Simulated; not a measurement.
**Collinear magnetic orders of hypothetical EuSn2Ru2**

Wanted: the moments of hypothetical EuSn2Ru2 and the energy of each order that was tried.

Calculated with an electronic-structure code; PBEsol with U = 6 eV on Eu f; plane-wave spin-polarised DFT, collinear, default PAW files, relaxation of atoms and cell.

## 1. Starting point

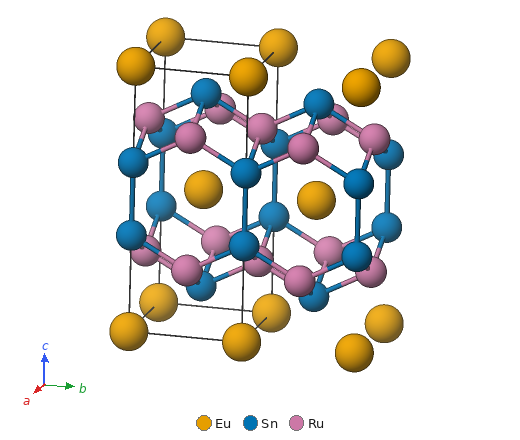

The cell as given, slightly off an axis (europium orange, tin blue, ruthenium pink). 1×2×1 cells are drawn. This picture shows the conventional cell, with its axes. Some periodic images of atoms are drawn too.

As a file:

```cif
data_structure
_symmetry_space_group_name_H-M 'P 1'
_symmetry_Int_Tables_number 1
_cell_length_a 6.0423
_cell_length_b 6.0423
_cell_length_c 6.0423
_cell_angle_alpha 137.354
_cell_angle_beta 137.354
_cell_angle_gamma 61.893
_cell_volume 100.07
loop_
_atom_site_label
_atom_site_type_symbol
_atom_site_fract_x
_atom_site_fract_y
_atom_site_fract_z
_atom_site_occupancy
Eu1 Eu 0.00000 0.00000 0.00000 1
Sn2 Sn 0.63716 0.63716 0.00000 1
Sn3 Sn 0.36284 0.36284 0.00000 1
Ru4 Ru 0.25000 0.75000 0.50000 1
Ru5 Ru 0.75000 0.25000 0.50000 1
```

## 2. A first, coarse relaxation

Cell and atoms are relaxed together, until forces and stress fall under their thresholds.

input.yaml reads:

```yaml
crystal:
  lattice:
    - [-2.197125, 2.197125, 5.182199]
    - [2.197125, -2.197125, 5.182199]
    - [2.197125, 2.197125, -5.182199]
  atoms:
    - { symbol: Eu, position: [0.0, 0.0, 0.0], spin: 7.0 }
    - { symbol: Sn, position: [0.63716466, 0.63716466, 0.0] }
    - { symbol: Sn, position: [0.36283534, 0.36283534, 0.0] }
    - { symbol: Ru, position: [0.25, 0.75, 0.5] }
    - { symbol: Ru, position: [0.75, 0.25, 0.5] }
magnetization:
  spin_polarized: true
kpoints:
  mp_grid: { grid: [8, 8, 8] }
hamiltonian:
  xc: pbesol
  hubbard: { sites: [{ species: Eu, l: f, u_eff: 6.0 }] }
scf:
  occupations: { method: fermi_dirac, width: 0.1 }
  lower_state_search: "off"
relax:
  adjacent_minimum: "off"
  f_tol: 0.05
  max_steps: 40
  cell: { stress_tol: 0.5 }
```

Started as:

```
$ dft run input.yaml --threads 2 --pin off --max-ram 5120MiB --backend cpu --events-out ev --progress --plain --runs-dir out
```

Numbers of over 12 decimals in the logs are rounded to 6 here.

The log of the run:

```text
Eu: projections on atomic orbitals take those of the free atom [Kr 4d10] 4f7 5s2 5p6 5d0 6s2, of charge +0.00 (hamiltonian.pseudopotentials.projection_atoms); the dataset's partial waves leave at most 1.0e-3 of an orbital's norm unspanned inside its sphere
Sn: projections on atomic orbitals take those of the free atom [Kr] 4d10 5s2 5p2, of charge +0.00 (hamiltonian.pseudopotentials.projection_atoms); the dataset's partial waves leave at most 5.0e-6 of an orbital's norm unspanned inside its sphere
Ru: projections on atomic orbitals take those of the free atom [Ar 3d10] 4s2 4p6 4d7 5s1, of charge +0.00 (hamiltonian.pseudopotentials.projection_atoms); the dataset's partial waves leave at most 8.1e-6 of an orbital's norm unspanned inside its sphere
Engine: dft, aarch64-unknown-linux-gnu
Pseudopotentials: kind: paw
Pseudopotential: Eu, paw, valence charge 17, recommended cutoff 420 eV (normal), Eu.paw
Pseudopotential: Sn, paw, valence charge 14, recommended cutoff 420 eV (normal), Sn.paw
Pseudopotential: Ru, paw, valence charge 16, recommended cutoff 420 eV (normal), Ru.paw
Functional definition: PBEsol
  exchange = pbesol_x
  correlation = pbesol_c
Crystal: 5 atoms, lattice volume = 100.065 Å³
Basis set: ecut = 420 eV, 1977 PW (Γ), exchange–correlation on 90×90×90 points (8 copies of the dense FFT grid, shifted against one another)
Bands: 51, of which v1, the nominal top of the filled ones, is band 39 counted from 1 (38 counted from 0)
Symmetry: 16 space group operations
Space group: I4/mmm (ITA 139), of the structure as read, at distance tolerance 4.6e-5 Å
Magnetic group: BNS 139.531 (UNI 1191), of the structure as read, at distance tolerance 4.6e-5 Å
k-points: 59 of 512
Non-local potential: Eu, projectors of the file, l = 0: 3, l = 1: 2, l = 2: 2, l = 3: 3
Non-local potential: Sn, projectors of the file, l = 0: 2, l = 1: 2, l = 2: 2, l = 3: 2
Non-local potential: Ru, projectors of the file, l = 0: 3, l = 1: 2, l = 2: 2, l = 3: 1
PAW form: soft (Blöchl's): semilocal exchange-correlation on the pseudo side does not see the compensation charge
PAW frozen core: Eu, regenerated for the run's functional, and the local potential with it (the file was generated under x = pbe(κ = 0.804, μ = 0.219515), c = pbe(β = 0.066725))
PAW frozen core: Sn, regenerated for the run's functional, and the local potential with it (the file was generated under x = pbe(κ = 0.804, μ = 0.219515), c = pbe(β = 0.066725))
PAW frozen core: Ru, regenerated for the run's functional, and the local potential with it (the file was generated under x = pbe(κ = 0.804, μ = 0.219515), c = pbe(β = 0.066725))
PAW one-centre angular grid: Eu, 590 points (default); XC on 64 Gauss nodes
PAW one-centre angular grid: Sn, 590 points (default); XC on 64 Gauss nodes
PAW one-centre angular grid: Ru, 590 points (default); XC on 64 Gauss nodes
Initial density: superposition of atomic densities (chi_scale 0.1, normalization cell)
Starting moments: Σ|m| = 7 μB on 1 of 5 sites
Initial wavefunctions: pseudopotential atomic-orbital guess
Functional: x = pbesol(κ = 0.804, μ = 0.123457), c = pbesol(β = 0.046)
SCF iter   1: F=—  HF=-32196.383467 eV  |F-HF|=—  |Δ(HF+E_count)|=         —  Δρ=2.05e-1 (↑2.05e-1 ↓1.57e-1)  dr2=6.32e0  dr2_m=2.92e1  M=7.277 μB ∫|m|=7.651 μB  β_m=1.00  ethr=3.10e-3  ⟨swp⟩=6.8  Hψ=22567  notcnv=0  defer=3
preconditioner: auto → Kerker (q_TF=auto, 2.612 Å⁻¹)  [metal: Δε(μ)=0.024 eV  Ē_g=14.493 eV  σ=0.100 eV  W_gap=0.06  n_scr=32 (ndim 8)  ℏωp=28.5 eV  f_vac=0.000  D(μ)=2.89/eV (n_scr^D=14)]
spin=Collinear: Kerker preconditioning applied to the charge; magnetization (m = ρ↑ − ρ↓) channel mixes plain (no charge-response kernel on spin).
[...]
SCF 1 converged in 15 iterations: F = -32197.353112 eV  dr2 = 9.18e-8
[...]
relax step   1: F+E_penalty+E_count = -32197.35311228 eV  Δ(F+E_penalty+E_count) = +0.000e0 eV  max|allowed force component| = 1.351e0 eV/Å  Δτ_max = 0.0000 Å  P = +14.086 GPa  Ω = 100.065 Å³  (15 SCF iters, dr2 threshold 1.00e-7 eV, accepted)
[...]
relax step   2: F+E_penalty+E_count = -32197.70461517 eV  Δ(F+E_penalty+E_count) = -3.515e-1 eV  max|allowed force component| = 3.630e-1 eV/Å  Δτ_max = 0.0169 Å  P = -4.241 GPa  Ω = 114.850 Å³  energy of the carried Pulay correction = -1.012e-2 eV  (9 SCF iters, dr2 threshold 5.00e-7 eV, accepted)
[...]
relax step   4: F+E_penalty+E_count = -32197.77916106 eV  Δ(F+E_penalty+E_count) = -5.357e-3 eV  max|allowed force component| = 2.866e-2 eV/Å  Δτ_max = 0.0090 Å  P = +0.147 GPa  Ω = 109.962 Å³  energy of the carried Pulay correction = -6.932e-3 eV  (7 SCF iters, dr2 threshold 5.00e-7 eV, accepted)
[...]
relax step   5: F+E_penalty+E_count = -32197.78558055 eV  Δ(F+E_penalty+E_count) = -6.419e-3 eV  max|allowed force component| = 2.665e-2 eV/Å  Δτ_max = 0.0000 Å  P = +0.137 GPa  Ω = 109.962 Å³  stress off target by 3.87e-1 GPa  SCF on the basis re-selected at this cell (its energy is not comparable with the rows above)  (7 SCF iters)
basis re-selected at this cell: Δ(F+E_penalty+E_count) = -6.419e-3 eV, ΔP = -0.010 GPa vs the last step (what re-selecting the basis moved, of the pressure what is left beyond the Pulay correction that the steps carried, after the strain that the cell walked since its last selection, with what the two solves' SCF thresholds leave and, on support functions, any second-order correction that the steps lacked; it is no m [...]
SCF converged after 7 iterations
Magnetization: 7.0767 μB (42.0383 up, 34.9617 down)
Absolute magnetization: 7.2750 μB (∫|ρ↑−ρ↓|, with the PAW one-centre terms)
Spin contamination: 0.1424 ħ² per cell (⟨S²⟩ above its minimum at these occupations)
Per-site moments (μB) at R_I (Å): [(6.962586, 1.444584), (-0.00201423, 1.062927), (-0.00201423, 1.062927), (-0.038422, 1.062927), (-0.038422, 1.062927)]
Free energy (F): -32197.785581 eV
Harris-Foulkes:  -32197.785581 eV  (|F-HF|=3.57e-10)
Internal energy: -32197.679625 eV  (E = F + TS)
E sigma→0 (E₀):  -32197.732603 eV
Entropy (-TS):   -0.105955 eV (-21.191 meV/atom)
Fermi energy:    13.969510 eV
--- Per-component energies (eV) ---
  E_band       = -390.474282
  E_kinetic    = 1763.697962
  E_local      = -7118.617159  (includes V_loc(G=0)·N_el)
  E_nonlocal   = 1118.868690
  E_hartree    = 3067.946476
  E_xc         = -1312.370629
  E_vxc        = -872.801014  (∫ρ·V_xc dr)
  E_hubbard    = 0.140893  (on-site DFT+U / exact-exchange correction)
  E_vhub       = -20.638728  (the Hubbard potential's part of the band-sum identity)
  E_paw        = -21228.847282  (= ΣΔE_a)
  E_vpaw       = -1396.874375  (= ΣTr[D̂ρ^β])
  E_aug_tail   = -0.000405  (compensation charges beyond the density's cutoff)
  E_ewald      = -8490.161273
  E_core_change = 1.663103  (= ΣΔE_core)
  E_smearing   = -0.105955  (= −TS)
  E_closure    = -0.000000  (closes the sum)
  Σ components = -32197.785581   (vs F -32197.785581, Δ=0.00e0)
--- Forces (eV/Å), atoms counted from 1 ---
  atom   1  Eu     0.00000000     0.00000000    -0.00000000
  atom   2  Sn    -0.00000000    -0.00000000    -0.02665131
  atom   3  Sn    -0.00000000    -0.00000000     0.02665131
  atom   4  Ru     0.00000000    -0.00000000     0.00000000
  atom   5  Ru     0.00000000     0.00000000     0.00000000
  max |Σ_I F_I| component: 2.43e-17 eV/Å
--- Stress (GPa, compression-positive) ---
        0.011462       0.000000       0.000000
        0.000000       0.011462       0.000000
        0.000000       0.000000       0.387062
  P = ⅓ Tr σ = 0.1367 GPa (1.367 kbar)
Occupation matrices written to <dir>
--- Relaxed structure (4 steps of the walk, 4 accepted, 1 SCFs on fresh bases) ---
  F+E_penalty+E_count = -32197.78558055 eV   max|allowed force component| = 2.665e-2 eV/Å   (the final SCF, on the basis selected at the relaxed cell)
  cell:  # Å, volume = 109.9620 Å³
    - [-2.251382, 2.251382, 5.423560]
    - [2.251382, -2.251382, 5.423560]
    - [2.251382, 2.251382, -5.423560]
  atoms:
    - { symbol: Eu, position: [0, 0, 0] }
    - { symbol: Sn, position: [0.634444, 0.634444, 0] }
    - { symbol: Sn, position: [0.365556, 0.365556, 0] }
    - { symbol: Ru, position: [0.250000, 0.750000, 0.500000] }
    - { symbol: Ru, position: [0.750000, 0.250000, 0.500000] }
```

The job ended after 88 s (2 threads of Arm Neoverse V2, shared host; peak memory 1 GiB; 2.8 min of CPU time).

Step by step:

```csv
step,energy less that of the first step (eV),largest force component (eV/Å),pressure (GPa),volume (Å³)
1,0.0000,1.3506,14.09,100.07
2,-0.3515,0.3630,-4.24,114.85
3,-0.4207,0.0170,-0.81,111.06
4,-0.4260,0.0287,0.15,109.96
5*,-0.4325,0.0267,0.14,109.96
```

Relaxation steps marked * repeat the geometry before them on a plane-wave basis chosen anew for their cell, so energy and pressure can jump there.

Forces are held to the 16 operations that the run works with; a distortion that breaks them can't arise in this run.

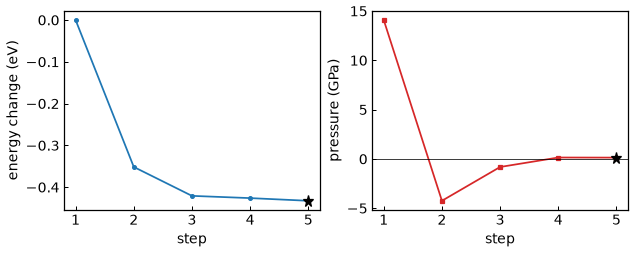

Energy and pressure along the relaxation. Stars mark steps on a basis chosen anew.

```csv
"conventional cell, symmetrised",before,after,change
a (Å),4.394,4.503,+2.5 %
b (Å),4.394,4.503,+2.5 %
c (Å),10.364,10.847,+4.7 %
volume (Å³/atom),20.01,21.99,+9.9 %
```

The atoms that moved most (Å, as changes of fractional coordinates times the final cell):

| atom | dx | dy | dz | length |
| --- | --- | --- | --- | --- |
| Sn2 | 0.000 | 0.000 | -0.030 | 0.030 |
| Sn3 | 0.000 | 0.000 | 0.030 | 0.030 |

Final coordinates:

```cif
data_structure
_symmetry_space_group_name_H-M 'P 1'
_symmetry_Int_Tables_number 1
_cell_length_a 6.2891
_cell_length_b 6.2891
_cell_length_c 6.2891
_cell_angle_alpha 138.047
_cell_angle_beta 138.047
_cell_angle_gamma 60.831
_cell_volume 109.96
loop_
_atom_site_label
_atom_site_type_symbol
_atom_site_fract_x
_atom_site_fract_y
_atom_site_fract_z
_atom_site_occupancy
Eu1 Eu 0.00000 0.00000 0.00000 1
Sn2 Sn 0.63444 0.63444 0.00000 1
Sn3 Sn 0.36556 0.36556 0.00000 1
Ru4 Ru 0.25000 0.75000 0.50000 1
Ru5 Ru 0.75000 0.25000 0.50000 1
```

The relaxation ends with a largest force component of 0.027 eV/Å and a pressure of 0.14 GPa.

## 3. Relaxation

This relaxation starts from the cell in which the run before ended, with a plane-wave basis chosen for that cell.

input.yaml, the sections that differ from step 2:

```yaml
crystal:
  lattice:
    - [-2.25138179, 2.25138179, 5.42356005]
    - [2.25138179, -2.25138179, 5.42356005]
    - [2.25138179, 2.25138179, -5.42356005]
  atoms:
    - { symbol: Eu, position: [0.0, 0.0, 0.0], spin: 7.0 }
    - { symbol: Sn, position: [0.63444372, 0.63444372, 0.0] }
    - { symbol: Sn, position: [0.36555628, 0.36555628, 0.0] }
    - { symbol: Ru, position: [0.25, 0.75, 0.5] }
    - { symbol: Ru, position: [0.75, 0.25, 0.5] }
kpoints:
  mp_grid: { grid: [12, 12, 12] }
relax:
  adjacent_minimum: "off"
  f_tol: 0.01
  max_steps: 60
  cell: {}
# magnetization, hamiltonian, scf: as in step 2
```

The log of the run:

```text
[...]
Crystal: 5 atoms, lattice volume = 109.962 Å³
Basis set: ecut = 420 eV, 2155 PW (Γ), exchange–correlation on 90×90×90 points (8 copies of the dense FFT grid, shifted against one another)
Bands: 51, of which v1, the nominal top of the filled ones, is band 39 counted from 1 (38 counted from 0)
Symmetry: 16 space group operations
[...]
k-points: 163 of 1728
[...]
Starting moments: Σ|m| = 7 μB on 1 of 5 sites
[...]
SCF iter   1: F=—  HF=-32196.875208 eV  |F-HF|=—  |Δ(HF+E_count)|=         —  Δρ=1.97e-1 (↑1.97e-1 ↓1.50e-1)  dr2=6.86e0  dr2_m=2.94e1  M=7.333 μB ∫|m|=7.637 μB  β_m=1.00  ethr=3.10e-3  ⟨swp⟩=6.6  Hψ=60978  notcnv=0  defer=2
[...]
SCF iter  11: F=—  HF=-32197.771963 eV  |F-HF|=—  |Δ(HF+E_count)|=   1.50e-2  Δρ=2.16e-4 (↑2.16e-4 ↓1.73e-4)  dr2=1.24e-4  dr2_m=6.58e-6  M=7.081 μB ∫|m|=7.278 μB  β_m=0.30  ethr=2.05e-7  ⟨swp⟩=2.0  Hψ=25055  notcnv=0  defer=1050
[...]
spin-set hold released at iteration 11 (settled: charge residual and site-moment steps within their bounds): the magnetisation degrees of freedom join the quasi-Newton model from the next iteration; the mixer history was flushed
SCF iter  12: F=—  HF=-32197.778771 eV  |F-HF|=—  |Δ(HF+E_count)|=   6.81e-3  Δρ=2.02e-4 (↑9.23e-5 ↓2.02e-4)  dr2=5.00e-5  dr2_m=1.25e-5  M=7.080 μB ∫|m|=7.277 μB  β_m=0.63  ethr=1.61e-7  ⟨swp⟩=2.1  Hψ=22928  notcnv=0  defer=1050
[...]
SCF iter  17: F=-32197.785765 eV  HF=-32197.785765 eV  |F-HF|=8.60e-9  |Δ(HF+E_count)|=   2.01e-8  Δρ=1.62e-6 (↑1.22e-6 ↓1.62e-6)  dr2=1.31e-8  dr2_m=2.09e-10  M=7.080 μB ∫|m|=7.275 μB  ethr=1.05e-10  ⟨swp⟩=4.0  Hψ=49336  notcnv=0
SCF 1 converged in 17 iterations: F = -32197.785765 eV  dr2 = 1.31e-8
[...]
relax step   1: F+E_penalty+E_count = -32197.78576518 eV  Δ(F+E_penalty+E_count) = +0.000e0 eV  max|allowed force component| = 2.509e-2 eV/Å  Δτ_max = 0.0000 Å  P = +0.135 GPa  Ω = 109.962 Å³  (17 SCF iters, dr2 threshold 1.00e-7 eV, accepted)
[...]
relax step   2: F+E_penalty+E_count = -32197.78656844 eV  Δ(F+E_penalty+E_count) = -8.033e-4 eV  max|allowed force component| = 2.376e-2 eV/Å  Δτ_max = 0.0027 Å  P = -0.066 GPa  Ω = 110.168 Å³  energy of the carried Pulay correction = -1.194e-4 eV  (6 SCF iters, dr2 threshold 4.10e-7 eV, accepted)
[...]
relax step   4: F+E_penalty+E_count = -32197.78706333 eV  Δ(F+E_penalty+E_count) = -2.313e-4 eV  max|allowed force component| = 5.022e-3 eV/Å  Δτ_max = 0.0070 Å  P = +0.019 GPa  Ω = 109.979 Å³  energy of the carried Pulay correction = -9.608e-6 eV  (7 SCF iters, dr2 threshold 1.37e-7 eV, accepted)
[...]
relax step   5: F+E_penalty+E_count = -32197.78704585 eV  Δ(F+E_penalty+E_count) = +1.748e-5 eV  max|allowed force component| = 5.147e-3 eV/Å  Δτ_max = 0.0000 Å  P = +0.019 GPa  Ω = 109.979 Å³  stress off target by 2.79e-2 GPa  SCF on the basis re-selected at this cell (its energy is not comparable with the rows above)  (6 SCF iters)
basis re-selected at this cell: Δ(F+E_penalty+E_count) = +1.748e-5 eV, ΔP = +0.000 GPa vs the last step (what re-selecting the basis moved, of the pressure what is left beyond the Pulay correction that the steps carried, after the strain that the cell walked since its last selection, with what the two solves' SCF thresholds leave and, on support functions, any second-order correction that the steps lacked; it is no m [...]
SCF converged after 6 iterations
Magnetization: 7.0842 μB (42.0421 up, 34.9579 down)
Absolute magnetization: 7.2702 μB (∫|ρ↑−ρ↓|, with the PAW one-centre terms)
[...]
Per-site moments (μB) at R_I (Å): [(6.961190, 1.440339), (-0.00202075, 1.063692), (-0.00202075, 1.063692), (-0.035314, 1.063692), (-0.035314, 1.063692)]
Free energy (F): -32197.787046 eV
[...]
Internal energy: -32197.675171 eV  (E = F + TS)
E sigma→0 (E₀):  -32197.731108 eV
Entropy (-TS):   -0.111875 eV (-22.375 meV/atom)
Fermi energy:    13.970794 eV
[...]
--- Forces (eV/Å), atoms counted from 1 ---
  atom   1  Eu    -0.00000000    -0.00000000     0.00000000
  atom   2  Sn    -0.00000000     0.00000000    -0.00514726
  atom   3  Sn     0.00000000     0.00000000     0.00514726
  atom   4  Ru    -0.00000000    -0.00000000    -0.00000000
  atom   5  Ru     0.00000000     0.00000000     0.00000000
  max |Σ_I F_I| component: 1.39e-17 eV/Å
--- Stress (GPa, compression-positive) ---
        0.027875       0.000000       0.000000
        0.000000       0.027875       0.000000
        0.000000      -0.000000       0.002116
  P = ⅓ Tr σ = 0.0193 GPa (0.193 kbar)
Occupation matrices written to <dir>
--- Relaxed structure (4 steps of the walk, 4 accepted, 1 SCFs on fresh bases) ---
[...]
cell:  # Å, volume = 109.9785 Å³
    - [-2.242640, 2.242640, 5.466748]
    - [2.242640, -2.242640, 5.466748]
    - [2.242640, 2.242640, -5.466748]
  atoms:
    - { symbol: Eu, position: [0, 0, 0] }
    - { symbol: Sn, position: [0.633588, 0.633588, 0] }
    - { symbol: Sn, position: [0.366412, 0.366412, 0] }
    - { symbol: Ru, position: [0.25, 0.75, 0.500000] }
    - { symbol: Ru, position: [0.75, 0.25, 0.500000] }
```

The job ended after 4.2 min (2 threads; peak memory 1.9 GiB).

The steps of the relaxation:

| step | energy less that of the first step (eV) | largest force component (eV/Å) | pressure (GPa) | volume (Å³) |
| --- | --- | --- | --- | --- |
| 1 | 0.0000 | 0.0251 | 0.14 | 109.96 |
| 2 | -0.0008 | 0.0238 | -0.07 | 110.17 |
| 3 | -0.0011 | 0.0468 | 0.12 | 109.72 |
| 4 | -0.0013 | 0.0050 | 0.02 | 109.98 |
| 5* | -0.0013 | 0.0051 | 0.02 | 109.98 |

Relaxation steps marked * repeat the geometry before them on a plane-wave basis chosen anew for their cell, so energy and pressure can jump there.

Forces are held to the 16 operations that the run works with; a distortion that breaks them can't arise in this run.

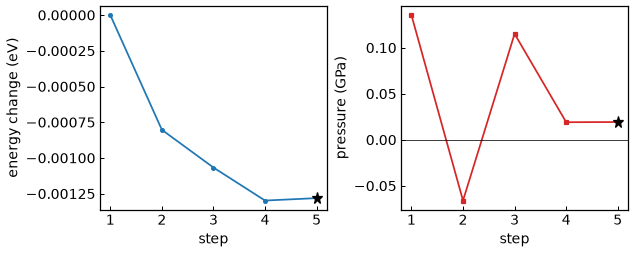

Energy and pressure along the relaxation. Stars mark steps on a basis chosen anew.

```
conventional cell, symmetrised  before   after  change
                         a (Å)   4.503   4.485  -0.4 %
                         b (Å)   4.503   4.485  -0.4 %
                         c (Å)  10.847  10.933  +0.8 %
              volume (Å³/atom)   21.99   22.00  +0.0 %
```

The relaxed structure:

```cif
data_structure
_symmetry_space_group_name_H-M 'P 1'
_symmetry_Int_Tables_number 1
_cell_length_a 6.3201
_cell_length_b 6.3201
_cell_length_c 6.3201
_cell_angle_alpha 138.433
_cell_angle_beta 138.433
_cell_angle_gamma 60.241
_cell_volume 109.98
loop_
_atom_site_label
_atom_site_type_symbol
_atom_site_fract_x
_atom_site_fract_y
_atom_site_fract_z
_atom_site_occupancy
Eu1 Eu 0.00000 0.00000 0.00000 1
Sn2 Sn 0.63359 0.63359 0.00000 1
Sn3 Sn 0.36641 0.36641 0.00000 1
Ru4 Ru 0.25000 0.75000 0.50000 1
Ru5 Ru 0.75000 0.25000 0.50000 1
```

The relaxation ends with a largest force component of 0.0051 eV/Å and a pressure of 0.02 GPa.

(Continued in part 2 of 2.)

[Logs and program files are shortened in this print: banners, set-up blocks, solver, clock and traceback lines can be left out without a mark of their own.]

[Logs are printed without paths, hosts, clocks, repeated set-up lines and the standing remarks that a program may print on its own settings, such as how far it seeks lower states.]

[Hosts, paths, dates, database ids (printed as entryN), source tags and the programs' standing remarks are cut or masked in the printed files.]

[Where a cell is said to come from a database of computed structures, the database is the Materials Project.]
